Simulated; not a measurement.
## CdGa₇P₈: single-point calculation

CdGa₇P₈ (defect cell, 16 atoms in the cell), computed with DFT, PBE, plane waves, PAW, spin-polarised.

The structure derives from a Materials Project entry. Figures and captions count atoms from 1; the log counts them from 0 in places.

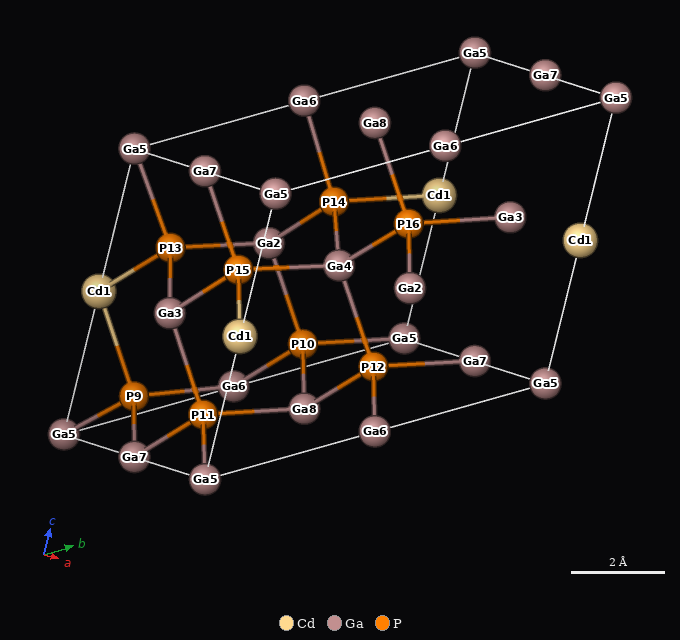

The structure (ball-and-stick view of the cell of the calculation, seen slightly off an axis; atoms are numbered from 1 in the order of the input). Near neighbours in the crystal (not all of them lie inside the picture): Cd has 4 P at 2.46 to 2.48 Å; Ga has 4 P at 2.34 to 2.39 Å; P has 1 Cd at 2.46 to 2.48 Å and 3 Ga at 2.34 to 2.35 Å; P has 4 Ga at 2.38 to 2.39 Å.

Summary

```json
{"quantity": "outcome", "value": "converged"}
{"quantity": "electrons treated", "value": "151"}
{"quantity": "free energy", "value": "−40785.3402 eV"}
{"quantity": "Fermi energy", "value": "7.066 eV"}
{"quantity": "gap on the k-point mesh", "value": "none (metallic)"}
{"quantity": "net moment of the cell", "value": "0.25 μB"}
{"quantity": "integrated absolute moment", "value": "0.27 μB"}
{"quantity": "largest force (length of the vector)", "value": "0.031 eV/Å"}
{"quantity": "hardware", "value": "4 threads of Intel Xeon @ 2.70GHz, 189 GiB of memory available, shared host"}
{"quantity": "wall time", "value": "11 s (CPU time 39 s)"}
{"quantity": "peak memory", "value": "1.2 GiB"}
```

Settings chosen away from the usual ones: basis.ecutwfc set to 400 eV (from 420). These settings are looser than, or depart from, a standard set-up, so the numbers are not reference values for this system. The program warns: the cutoff is below the recommended one.

The input
```yaml
crystal:
  lattice:
    - [0.0, 5.5051169668, -5.5051169668]
    - [5.5051169668, 5.5051169668, 0.0]
    - [5.5051169668, 0.0, -5.5051169668]
  atoms:
    - { symbol: Cd, position: [-0.001805397, 0.0004128971, 0.5014709145], spin: 0.2 }
    - { symbol: Ga, position: [-0.0011005667, 0.4992283372, 0.5028072252] }
    - { symbol: Ga, position: [0.4973485035, 0.0016038559, 0.5030631238] }
    - { symbol: Ga, position: [0.4974690034, 0.4989301969, 0.5029864405] }
    - { symbol: Ga, position: [-0.0012002784, 0.0011979674, 1.0007968145] }
    - { symbol: Ga, position: [-0.001344724, 0.4998126183, 1.00119662] }
    - { symbol: Ga, position: [0.4973236991, 0.0017274548, 1.0001364651] }
    - { symbol: Ga, position: [0.4981867635, 0.5002970195, 1.0017989757] }
    - { symbol: P, position: [0.1290528013, 0.1299038521, 0.1115227069], spin: 0.2 }
    - { symbol: P, position: [0.1227537555, 0.6254774378, 0.1270211113] }
    - { symbol: P, position: [0.6232963584, 0.1251274547, 0.1269348418] }
    - { symbol: P, position: [0.6231713189, 0.6254693773, 0.1269360754] }
    - { symbol: P, position: [0.12910524, 0.1296000793, 0.6312276678], spin: 0.2 }
    - { symbol: P, position: [0.1290904927, 0.6099281272, 0.6314950428], spin: 0.2 }
    - { symbol: P, position: [0.6117623972, 0.1290939922, 0.6306657961], spin: 0.2 }
    - { symbol: P, position: [0.6233368829, 0.6254546581, 0.6265941386] }
  host:
    lattice:
      - [0.0, 2.7525584834, 2.7525584834]
      - [2.7525584834, 0.0, 2.7525584834]
      - [2.7525584834, 2.7525584834, 0.0]
    atoms:
      - { symbol: Ga, position: [0.0, 0.0, 0.0] }
      - { symbol: P, position: [0.75, 0.75, 0.75] }
basis:
  ecutwfc: "400 eV"
  xc_grid: 2
kpoints:
  mp_grid: { grid: [2, 2, 2], shift: [0.0, 0.0, 0.0] }
hamiltonian:
  xc: pbe
scf:
  occupations: { method: gaussian, width: 0.01 }
output:
  forces: true
  eigenvalues: true
magnetization:
  spin_polarized: true
```

Launched with:
```bash
dft run input.yaml --threads 4 --pin off --max-ram 8192MiB --backend cpu --events-out ev --progress --plain --runs-dir out
```

What the program printed
```
Warning: basis.ecutwfc = 400 eV is below the records' recommended 420 eV, and the density's cutoff is lower with it unless basis.ecutrho_ratio is high enough to keep the records' density cutoff: compare with a run at a higher cutoff
Engine: dft, x86_64-unknown-linux-gnu
Pseudopotentials: kind: paw
Pseudopotential: Cd, paw, valence charge 20, recommended cutoff 420 eV (normal), Cd.paw
Pseudopotential: Ga, paw, valence charge 13, recommended cutoff 420 eV (normal), Ga.paw
Pseudopotential: P, paw, valence charge 5, recommended cutoff 420 eV (normal), P.paw
Functional definition: PBE
  parameter kappa = 0.804
  parameter beta = 0.06672455060314922
  exchange = pbe_x(kappa = kappa, mu = beta*pi^2/3)
  correlation = pbe_c(beta = beta)
Crystal: 16 atoms, lattice volume = 333.680 Å³
Basis set: ecut = 400 eV, 5985 PW (Γ), exchange–correlation on 108×108×108 points (8 copies of the dense FFT grid, shifted against one another)
Bands: 92, of which v1, the nominal top of the filled ones, is band 76 counted from 1 (75 counted from 0)
Symmetry: 1 space group operations
Space group: P1 (ITA 1), of the structure as read, at distance tolerance 6.9e-5 Å
Magnetic group: BNS 1.1 (UNI 1), of the structure as read, at distance tolerance 6.9e-5 Å
k-points: 8
Non-local potential: Cd, projectors of the file, l = 0: 3, l = 1: 2, l = 2: 2, l = 3: 1
Non-local potential: Ga, projectors of the file, l = 0: 2, l = 1: 2, l = 2: 3, l = 3: 1
Non-local potential: P, projectors of the file, l = 0: 2, l = 1: 2, l = 2: 2
PAW form: soft (Blöchl's): semilocal exchange-correlation on the pseudo side does not see the compensation charge
PAW one-centre angular grid: Cd, 590 points (default); XC on 64 Gauss nodes
PAW one-centre angular grid: Ga, 590 points (default); XC on 64 Gauss nodes
PAW one-centre angular grid: P, 110 points (default); XC on 64 Gauss nodes
Initial density: superposition of atomic densities (chi_scale 0.1, normalization cell)
Starting moments: Σ|m| = 1 μB on 5 of 16 sites
Initial wavefunctions: pseudopotential atomic-orbital guess
Functional: x = pbe(κ = 0.804, μ = 0.2195149727645171), c = pbe(β = 0.06672455060314922)
SCF iter   1: F=—  HF=-40787.739137 eV  |F-HF|=—  |Δ(HF+E_count)|=         —  Δρ=2.34e-2 (↑2.34e-2 ↓2.29e-2)  dr2=9.06e0  dr2_m=3.90e-2  M=0.250 μB ∫|m|=0.334 μB  β_m=0.30  ethr=3.10e-3  ⟨swp⟩=7.5  Hψ=5845  notcnv=0  defer=19
preconditioner: auto → Kerker (q_TF=auto, 2.391 Å⁻¹)  [metal: Δε(μ)=0.007 eV  Ē_g=12.972 eV  σ=0.010 eV  W_gap=0.35  n_scr=64 (ndim 8)  ℏωp=24.3 eV  f_vac=0.000  D(μ)=26.07/eV (n_scr^D=306)]
spin=Collinear: Kerker preconditioning applied to the charge; magnetization (m = ρ↑ − ρ↓) channel mixes plain (no charge-response kernel on spin).
SCF iter   2: F=—  HF=-40786.476910 eV  |F-HF|=—  |Δ(HF+E_count)|=    1.26e0  Δρ=1.74e-2 (↑1.74e-2 ↓1.73e-2)  dr2=4.89e0  dr2_m=2.05e-2  M=0.250 μB ∫|m|=0.311 μB  β_m=0.30  ethr=3.10e-3  ⟨swp⟩=2.0  Hψ=1808  notcnv=0  defer=150
SCF iter   3: F=—  HF=-40785.347098 eV  |F-HF|=—  |Δ(HF+E_count)|=    1.13e0  Δρ=6.15e-3 (↑4.74e-3 ↓6.15e-3)  dr2=3.60e-1  dr2_m=1.13e-2  M=0.250 μB ∫|m|=0.295 μB  β_m=0.30  ethr=3.10e-3  ⟨swp⟩=3.0  Hψ=2106  notcnv=0  defer=150
SCF iter   4: F=—  HF=-40785.305277 eV  |F-HF|=—  |Δ(HF+E_count)|=   4.18e-2  Δρ=2.77e-3 (↑2.56e-3 ↓2.77e-3)  dr2=8.37e-2  dr2_m=5.83e-3  M=0.250 μB ∫|m|=0.286 μB  β_m=0.30  ethr=2.38e-4  ⟨swp⟩=2.8  Hψ=3018  notcnv=0  defer=146
SCF iter   5: F=—  HF=-40785.319731 eV  |F-HF|=—  |Δ(HF+E_count)|=   1.45e-2  Δρ=2.01e-3 (↑2.01e-3 ↓1.61e-3)  dr2=3.16e-2  dr2_m=3.03e-3  M=0.250 μB ∫|m|=0.280 μB  β_m=0.30  ethr=5.55e-5  ⟨swp⟩=2.8  Hψ=1912  notcnv=0  defer=146
SCF iter   6: F=—  HF=-40785.333423 eV  |F-HF|=—  |Δ(HF+E_count)|=   1.37e-2  Δρ=1.28e-3 (↑1.28e-3 ↓9.61e-4)  dr2=9.94e-3  dr2_m=1.57e-3  M=0.250 μB ∫|m|=0.276 μB  β_m=0.30  ethr=2.09e-5  ⟨swp⟩=2.7  Hψ=2599  notcnv=0  defer=146
SCF iter   7: F=—  HF=-40785.338566 eV  |F-HF|=—  |Δ(HF+E_count)|=   5.14e-3  Δρ=7.20e-4 (↑5.12e-4 ↓7.20e-4)  dr2=1.41e-3  dr2_m=8.30e-4  M=0.250 μB ∫|m|=0.273 μB  β_m=0.30  ethr=6.58e-6  ⟨swp⟩=3.0  Hψ=2717  notcnv=0  defer=146
Mixer restart at iter 7: flushing history
spin-set hold released at iteration 7 (site moments contracting): the magnetisation degrees of freedom join the quasi-Newton model from the next iteration; the mixer history was flushed
SCF iter   8: F=—  HF=-40785.338993 eV  |F-HF|=—  |Δ(HF+E_count)|=   4.26e-4  Δρ=5.05e-4 (↑4.05e-4 ↓5.05e-4)  dr2=8.36e-4  dr2_m=4.38e-4  M=0.250 μB ∫|m|=0.271 μB  β_m=0.65  ethr=9.33e-7  ⟨swp⟩=1.6  Hψ=1488  notcnv=0  defer=146
SCF iter   9: F=—  HF=-40785.340056 eV  |F-HF|=—  |Δ(HF+E_count)|=   1.06e-3  Δρ=8.97e-5 (↑8.97e-5 ↓8.78e-5)  dr2=1.24e-4  dr2_m=2.91e-6  M=0.250 μB ∫|m|=0.266 μB  β_m=0.72  ethr=5.54e-7  ⟨swp⟩=3.0  Hψ=3005  notcnv=0  defer=146
SCF iter  10: F=—  HF=-40785.340181 eV  |F-HF|=—  |Δ(HF+E_count)|=   1.25e-4  Δρ=3.76e-5 (↑3.76e-5 ↓3.75e-5)  dr2=4.55e-5  dr2_m=4.33e-7  M=0.250 μB ∫|m|=0.265 μB  β_m=0.78  ethr=8.21e-8  ⟨swp⟩=2.0  Hψ=2459  notcnv=0  defer=146
SCF iter  11: F=—  HF=-40785.340170 eV  |F-HF|=—  |Δ(HF+E_count)|=   1.16e-5  Δρ=2.19e-5 (↑1.98e-5 ↓2.19e-5)  dr2=1.29e-5  dr2_m=1.36e-7  M=0.250 μB ∫|m|=0.265 μB  β_m=0.76  ethr=3.01e-8  ⟨swp⟩=2.0  Hψ=2574  notcnv=0  defer=146
SCF iter  12: F=—  HF=-40785.340173 eV  |F-HF|=—  |Δ(HF+E_count)|=   3.11e-6  Δρ=1.14e-5 (↑1.14e-5 ↓1.12e-5)  dr2=2.79e-6  dr2_m=5.29e-8  M=0.250 μB ∫|m|=0.265 μB  β_m=0.88  ethr=8.53e-9  ⟨swp⟩=2.0  Hψ=2504  notcnv=0  defer=146
SCF iter  13: F=—  HF=-40785.340173 eV  |F-HF|=—  |Δ(HF+E_count)|=   3.25e-8  Δρ=2.68e-6 (↑2.47e-6 ↓2.68e-6)  dr2=1.88e-7  dr2_m=4.61e-9  M=0.250 μB ∫|m|=0.265 μB  β_m=0.94  ethr=1.85e-9  ⟨swp⟩=2.0  Hψ=1920  notcnv=0  defer=146
SCF iter  14: F=-40785.340173 eV  HF=-40785.340173 eV  |F-HF|=1.64e-9  |Δ(HF+E_count)|=   1.08e-7  Δρ=1.02e-6 (↑1.02e-6 ↓1.02e-6)  dr2=4.20e-8  dr2_m=6.80e-11  M=0.250 μB ∫|m|=0.265 μB  ethr=6.62e-11  ⟨swp⟩=14.2  Hψ=6653  notcnv=0
SCF 1 converged in 14 iterations: F = -40785.340173 eV  dr2 = 4.20e-8
  greatest PAW one-centre occupation: 1.000 electrons in one spin orbital (limit 2), on the Cd atom at site 0 (counted from 0), in its partial waves of l = 0
```

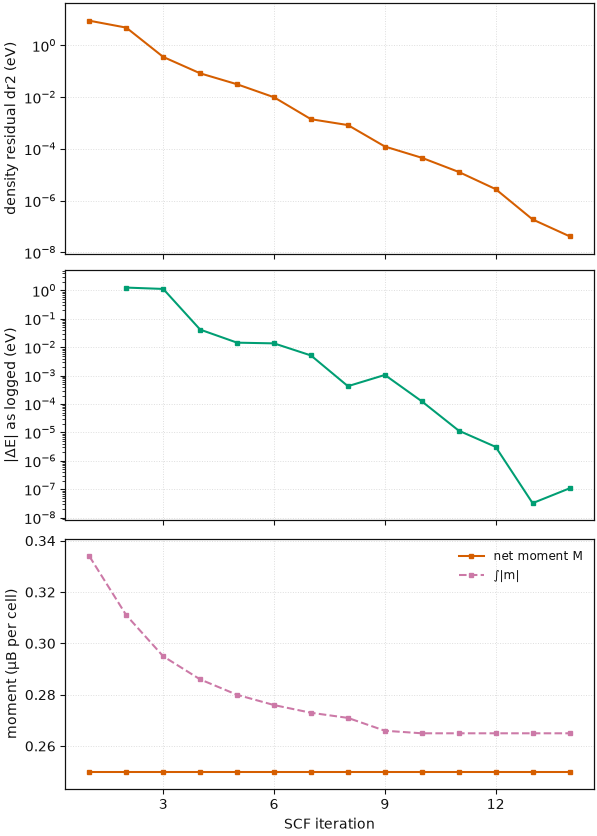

Convergence of the self-consistent field: density residual dr2, size of the energy change and magnetic moment against the SCF iteration. The residual falls at every step. The net moment stays at 0.2 μB per cell.

```
SCF converged after 14 iterations
Magnetization: 0.2500 μB (75.6250 up, 75.3750 down)
Absolute magnetization: 0.2658 μB (∫|ρ↑−ρ↓|, with the PAW one-centre terms)
Spin contamination: 0.0003 ħ² per cell (⟨S²⟩ above its minimum at these occupations)
Per-site moments (μB) at R_I (Å): [(0.011707781292454969, 1.0132892515162586), (0.0010860132247512294, 0.9697216241679618), (0.0008337863206734797, 0.96604981371526), (0.0011285789561734571, 0.9665059604726027), (0.0010659219866873178, 0.9696821638458247), (0.0014032460014074236, 0.9701067409377425), (0.0009549784330178991, 0.9661848115438258), (-0.0001706785198296613, 0.9837562450378784), (0.032294405149020385, 0.9661848115438258), (0.0005910628055239481, 0.9844470197371769), (0.0025126351259070023, 0.9837562450378784), (0.0032310441960260307, 0.984082550753311), (0.02841471146320393, 0.96604981371526), (0.03507408229080181, 0.9665059604726027), (0.01680342825321429, 0.9691162341146509), (0.0025259224707572772, 0.983848780249294)]
Free energy (F): -40785.340173 eV
Harris-Foulkes:  -40785.340173 eV  (|F-HF|=1.64e-9)
Internal energy: -40785.338977 eV  (E = F + TS)
E sigma→0 (E₀):  -40785.339575 eV
Entropy (-TS):   -0.001196 eV (-0.075 meV/atom)
Fermi energy:    7.066075 eV
--- Per-component energies (eV) ---
  E_band       = -916.219838
  E_kinetic    = 1878.591677
  E_local      = -19519.407635  (includes V_loc(G=0)·N_el)
  E_nonlocal   = 3278.498599
  E_hartree    = 9020.507041
  E_xc         = -1152.693464
  E_vxc        = -1114.408080  (∫ρ·V_xc dr)
  E_paw        = -22561.154718  (= ΣΔE_a)
  E_vpaw       = -3480.519101  (= ΣTr[D̂ρ^β])
  E_aug_tail   = 0.000812  (compensation charges beyond the density's cutoff)
  E_ewald      = -11729.681290
  E_smearing   = -0.001196  (= −TS)
  E_closure    = 0.000000  (closes the sum)
  Σ components = -40785.340173   (vs F -40785.340173, Δ=0.00e0)
--- Forces (eV/Å), atoms counted from 1 ---
  atom   1  Cd    -0.01629497     0.01528054    -0.02081254
  atom   2  Ga    -0.00189030     0.00433306    -0.00137936
  atom   3  Ga    -0.00471281     0.00235797    -0.00191514
  atom   4  Ga    -0.00206239     0.00084376    -0.00202821
  atom   5  Ga     0.00148045     0.00973377    -0.00580199
  atom   6  Ga    -0.00558840    -0.00261539    -0.00312259
  atom   7  Ga     0.00222179    -0.00174904    -0.00879596
  atom   8  Ga     0.00077329     0.00139161    -0.00162803
  atom   9  P      0.00444320    -0.00616580     0.00264726
  atom  10  P      0.00066067    -0.00105495    -0.00133856
  atom  11  P     -0.00157718    -0.00188451     0.00487705
  atom  12  P     -0.00168267     0.00224690     0.00391792
  atom  13  P      0.00242353    -0.00932727     0.00812038
  atom  14  P      0.00673251     0.00318777     0.00767220
  atom  15  P      0.01443859    -0.01528352     0.02152883
  atom  16  P      0.00063534    -0.00129163    -0.00193922
  max |Σ_I F_I| component: 3.27e-6 eV/Å
--- Band table (eV; the first three rows and the last of 16) ---
  k-point 0 ↑: bands = ["-94.9390", "-55.9977", "-55.9952", "-55.9870", "-7.5371", "-7.5360", "-7.5353", "-7.4972", "-7.4942", "-7.4910", "-7.4852", "-7.4309", "-7.4277", "-7.4255", "-7.4135", "-7.4128", "-7.4039", "-7.4011", "-7.4001", "-7.3957", "-7.3953", "-7.3942", "-7.3807", "-7.3800", "-7.3605", "-7.3601", "-7.3589", "-7.3547", "-7.3511", "-7.3497", "-7.3301", "-7.3286", "-7.3272", "-7.3220", "-7.3193", "-7.3182", "-7.3152", "-7.3083", "-7.3060", "-5.1387", "-3.3567", "-3.3538", "-3.3484", "-3.0500", "-2.4953", "-2.4943", "-2.4931", "-0.9466", "-0.9464", "-0.7648", "-0.7613", "-0.7488", "0.4954", "0.4956", "0.5183", "0.6744", "0.6796", "0.6802", "1.9716", "4.4955", "4.4958", "4.4963", "4.6720", "4.6725", "4.6755", "5.9396", "5.9397", "6.0150", "6.0158", "6.0226", "6.4214", "6.4241", "6.4307", "7.4329", "7.4381", "7.4441", "8.6214", "8.6553", "8.6565", "8.6664", "8.7958", "9.1014", "9.1071", "9.1273", "9.1887", "9.1891", "10.4084", "11.1297", "11.1309", "11.1346", "11.7501", "11.7706"]
  k-point 1 ↑: bands = ["-94.9390", "-55.9977", "-55.9952", "-55.9870", "-7.5263", "-7.5249", "-7.5240", "-7.4970", "-7.4916", "-7.4856", "-7.4809", "-7.4365", "-7.4273", "-7.4240", "-7.4112", "-7.4066", "-7.4034", "-7.4025", "-7.4014", "-7.3911", "-7.3904", "-7.3872", "-7.3861", "-7.3839", "-7.3740", "-7.3730", "-7.3715", "-7.3471", "-7.3444", "-7.3406", "-7.3401", "-7.3384", "-7.3352", "-7.3246", "-7.3223", "-7.3193", "-7.3169", "-7.3115", "-7.3102", "-4.5155", "-4.3281", "-3.1173", "-3.1072", "-3.0489", "-2.9270", "-2.9257", "-2.6429", "-0.9853", "-0.9369", "-0.9337", "-0.8581", "-0.8534", "1.0489", "1.0519", "1.0654", "1.2192", "1.2260", "2.1844", "3.3801", "3.5486", "3.9419", "3.9461", "4.0888", "4.0955", "4.1124", "4.8447", "5.1080", "5.1275", "5.1292", "5.1514", "5.4745", "5.4752", "6.4414", "6.4469", "7.0038", "7.0104", "9.1094", "9.2414", "9.5139", "9.5206", "9.5263", "9.9481", "9.9601", "10.7757", "11.7683", "11.7810", "11.8917", "11.9564", "11.9599", "12.0564", "12.0634", "12.3811"]
  k-point 2 ↑: bands = ["-94.9390", "-55.9977", "-55.9952", "-55.9870", "-7.5265", "-7.5252", "-7.5242", "-7.4976", "-7.4900", "-7.4852", "-7.4816", "-7.4352", "-7.4276", "-7.4254", "-7.4111", "-7.4070", "-7.4043", "-7.4018", "-7.4003", "-7.3910", "-7.3907", "-7.3873", "-7.3871", "-7.3824", "-7.3749", "-7.3732", "-7.3709", "-7.3477", "-7.3430", "-7.3424", "-7.3411", "-7.3365", "-7.3335", "-7.3270", "-7.3209", "-7.3204", "-7.3152", "-7.3138", "-7.3092", "-4.5163", "-4.3275", "-3.1146", "-3.1070", "-3.0504", "-2.9267", "-2.9265", "-2.6430", "-0.9875", "-0.9362", "-0.9335", "-0.8572", "-0.8527", "1.0481", "1.0519", "1.0648", "1.2174", "1.2251", "2.1845", "3.3813", "3.5498", "3.9438", "3.9467", "4.0925", "4.0958", "4.1133", "4.8405", "5.1078", "5.1250", "5.1265", "5.1517", "5.4763", "5.4769", "6.4405", "6.4440", "7.0079", "7.0128", "9.1061", "9.2423", "9.5134", "9.5183", "9.5234", "9.9488", "9.9622", "10.7740", "11.7687", "11.7781", "11.8920", "11.9572", "11.9616", "12.0559", "12.0606", "12.3817"]
  k-point 7 ↓: bands = ["-94.9306", "-55.9881", "-55.9864", "-55.9810", "-7.5257", "-7.5239", "-7.5234", "-7.4943", "-7.4902", "-7.4841", "-7.4784", "-7.4367", "-7.4257", "-7.4226", "-7.4102", "-7.4056", "-7.4033", "-7.4018", "-7.4009", "-7.3901", "-7.3898", "-7.3857", "-7.3847", "-7.3836", "-7.3738", "-7.3723", "-7.3700", "-7.3469", "-7.3436", "-7.3392", "-7.3390", "-7.3386", "-7.3356", "-7.3240", "-7.3219", "-7.3185", "-7.3170", "-7.3116", "-7.3090", "-4.4979", "-4.3109", "-3.0799", "-3.0753", "-3.0258", "-2.9235", "-2.9206", "-2.6134", "-0.9690", "-0.9253", "-0.9251", "-0.8460", "-0.8451", "1.0561", "1.0579", "1.0701", "1.2280", "1.2430", "2.2130", "3.3886", "3.5628", "3.9497", "3.9518", "4.1104", "4.1159", "4.1307", "4.9025", "5.1128", "5.1391", "5.1413", "5.1728", "5.4888", "5.5003", "6.4493", "6.4595", "7.0313", "7.0700", "9.1199", "9.2506", "9.5162", "9.5298", "9.5342", "9.9599", "9.9740", "10.7911", "11.7766", "11.7857", "11.9007", "11.9634", "11.9645", "12.0756", "12.0784", "12.3938"]
```
